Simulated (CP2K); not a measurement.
## Energy of LuBi along an even scaling of the cell

System: LuBi (2 atoms in the cell).
Method: Kohn-Sham DFT of a periodic cell, PBE, GTH-PBE with UZH-DZVP basis, no spin polarisation (CP2K 2026.2).

The 6 runs differ only in the geometry, by an even scaling of the cell at fixed fractional positions. The structure derives from a Materials Project entry.

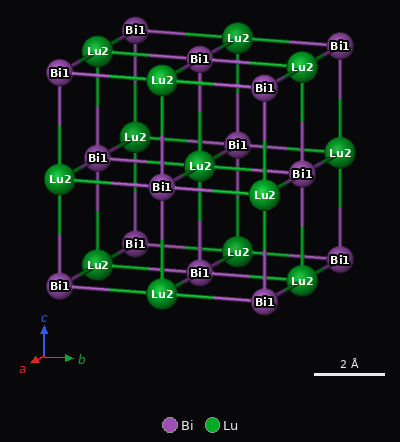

Figure 1. The structure of run 4 (ball-and-stick view of the cell 4 times as large as that of the calculation, set on its symmetry axes, seen slightly off an axis; atoms are numbered from 1 in the order of the input).

### Input of run 4
```
&GLOBAL
  PROJECT lubi_eos
  RUN_TYPE ENERGY_FORCE
  PRINT_LEVEL LOW
&END GLOBAL
&FORCE_EVAL
  METHOD QS
  STRESS_TENSOR ANALYTICAL
  &DFT
    BASIS_SET_FILE_NAME BASIS_MOLOPT_UZH
    BASIS_SET_FILE_NAME BASIS_MOLOPT_UCL
    POTENTIAL_FILE_NAME POTENTIAL_UZH
    WFN_RESTART_FILE_NAME previous-RESTART.kp
    &MGRID
      CUTOFF 450
      REL_CUTOFF 60
      NGRIDS 5
    &END MGRID
    &QS
      METHOD GPW
      EPS_DEFAULT 1.0E-10
    &END QS
    &KPOINTS
      SCHEME MONKHORST-PACK 8 8 8
      GAMMA_CENTERED T
      SYMMETRY T
      SYMMETRY_BACKEND SPGLIB
    &END KPOINTS
    &SCF
      SCF_GUESS RESTART
      EPS_SCF 1.0E-6
      MAX_SCF 100
      ADDED_MOS 10
      CHOLESKY OFF
      EPS_EIGVAL 1.0E-7
      &DIAGONALIZATION ON
        ALGORITHM STANDARD
      &END DIAGONALIZATION
      &MIXING ON
        METHOD BROYDEN_MIXING
        ALPHA 0.4
        BETA 1.5
        NBUFFER 8
      &END MIXING
      &SMEAR ON
        METHOD FERMI_DIRAC
        ELECTRONIC_TEMPERATURE [K] 580.226
      &END SMEAR
    &END SCF
    &XC
      &XC_FUNCTIONAL
        &GGA_X_PBE
        &END GGA_X_PBE
        &GGA_C_PBE
        &END GGA_C_PBE
      &END XC_FUNCTIONAL
    &END XC
    &PRINT
      &KPOINTS ON
      &END KPOINTS
      &MULLIKEN ON
      &END MULLIKEN
      &MO ON
        ENERGIES T
        OCCUPATION_NUMBERS T
        &EACH
          QS_SCF 0
        &END EACH
        ADD_LAST NUMERIC
      &END MO
    &END PRINT
  &END DFT
  &SUBSYS
    &CELL
      A 4.4158965792 0.0000000000 0.0000000000
      B 2.2079482895 3.8242786181 0.0000000000
      C 2.2079482895 1.2747595393 3.6055644586
      PERIODIC XYZ
    &END CELL
    &COORD
      SCALED
      Bi  0.0000000000 0.0000000000 0.0000000000
      Lu  0.5000000000 0.5000000000 0.5000000000
    &END COORD
    &KIND Bi
      BASIS_SET DZVP-MOLOPT-PBE-GTH-q5
      POTENTIAL GTH-PBE-q5
    &END KIND
    &KIND Lu
      BASIS_SET DZVP-MOLOPT-SR-GTH-q25
      POTENTIAL GTH-PBE-q25
      POTENTIAL_FILE_NAME GTH_POTENTIALS
    &END KIND
    &PRINT
      &ATOMIC_COORDINATES ON
      &END ATOMIC_COORDINATES
      &CELL ON
      &END CELL
      &SYMMETRY ON
      &END SYMMETRY
    &END PRINT
  &END SUBSYS
  &PRINT
    &FORCES ON
    &END FORCES
    &STRESS_TENSOR ON
    &END STRESS_TENSOR
  &END PRINT
&END FORCE_EVAL
```

Command:
```bash
OMP_NUM_THREADS=4 cp2k.psmp -i lubi_eos.inp -o lubi_eos.out
```

Lattice vectors (Å) and fractional positions of run 4:
```
   4.415897    0.000000    0.000000
   2.207948    3.824279    0.000000
   2.207948    1.274760    3.605564
Bi  0.000000  0.000000  0.000000
Lu  0.500000  0.500000  0.500000
```

Run 5 differs from it as follows:
```diff
-      A 4.4158965792 0.0000000000 0.0000000000
-      B 2.2079482895 3.8242786181 0.0000000000
-      C 2.2079482895 1.2747595393 3.6055644586
+      A 4.4445720358 0.0000000000 0.0000000000
+      B 2.2222860178 3.8491122920 0.0000000000
+      C 2.2222860178 1.2830374306 3.6289778708
```

### Results, with one run withheld

```csv
run,volume per atom (Å³),"free energy per atom, from the lowest run given (meV)",pressure (GPa)
1,28.057,52.40,6.45
2,28.654,31.37,4.87
3,29.251,15.95,3.43
4,30.445,0.00,0.93
5,31.042,?,?
6,31.639,1.03,−1.14
```

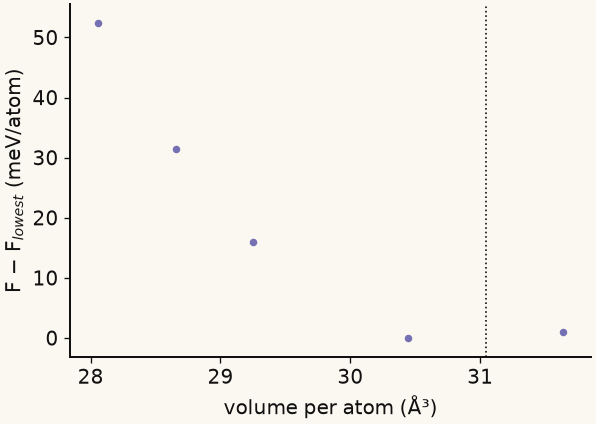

Figure 2. Free energy per atom of the runs given; the dotted line marks run 5.

Fit the runs given and predict run 5.

A cubic polynomial in V^(−2/3) (the Birch–Murnaghan form), fitted to the 5 runs given, misses them by under 0.01 meV per atom. With x = V^(−2/3) − 0.10459 Å⁻², it reads F = 9.9421 + 7219.2 x + 1.1397e+06 x² − 1.0313e+06 x³ (meV per atom). At run 5 it gives −1.41 meV per atom, and the run itself gives −1.41. The slope of the fit gives a pressure −dF/dV of −0.15 GPa there, and the run prints −0.15 GPa. The fit has its minimum at 30.953 Å³ per atom, where V d²F/dV² gives 54.4 GPa: the bulk modulus at this level, since symmetry fixes the shape and the positions.

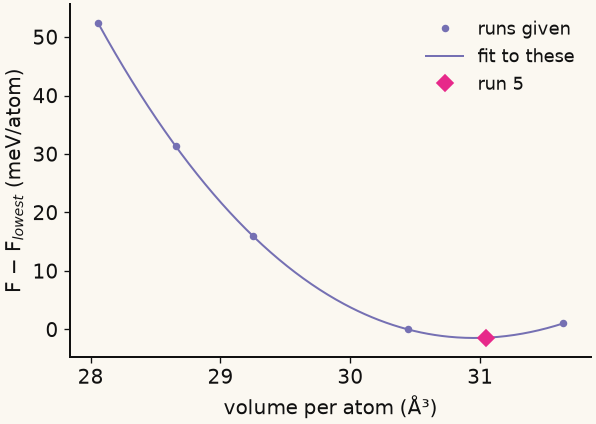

Figure 3. The fit and the withheld run.

### Some lines of the output (run 5)
```
[...]
 CELL| Volume [angstrom^3]:                                            62.083308
 CELL_REF| Volume [angstrom^3]:                                        62.083308
                        Smear method:                                FERMI_DIRAC
  Step     Update method      Time    Convergence         Total energy    Change
  Fermi energy:                                                 0.23536704058479
  Total energy:                                              -268.25624256926136
  Total energy (extrapolated to T->0):                       -268.25617108315373
 MO| E(Fermi):            0.235367 a.u.          6.404663 eV
 MO| Band gap:            0.118250 a.u.          3.217742 eV
 MO| Band gap:            0.133677 a.u.          3.637529 eV
```

Notes: Spin–orbit coupling is left out, which matters for Bi.

Timing: 6 timed runs behind this (PBE single point; inputs of 2 atoms) needed 46 to 64 s of wall time each (median 56 s), on 4 threads of Arm Neoverse V1. The hosts were shared with other jobs, which can slow a run.
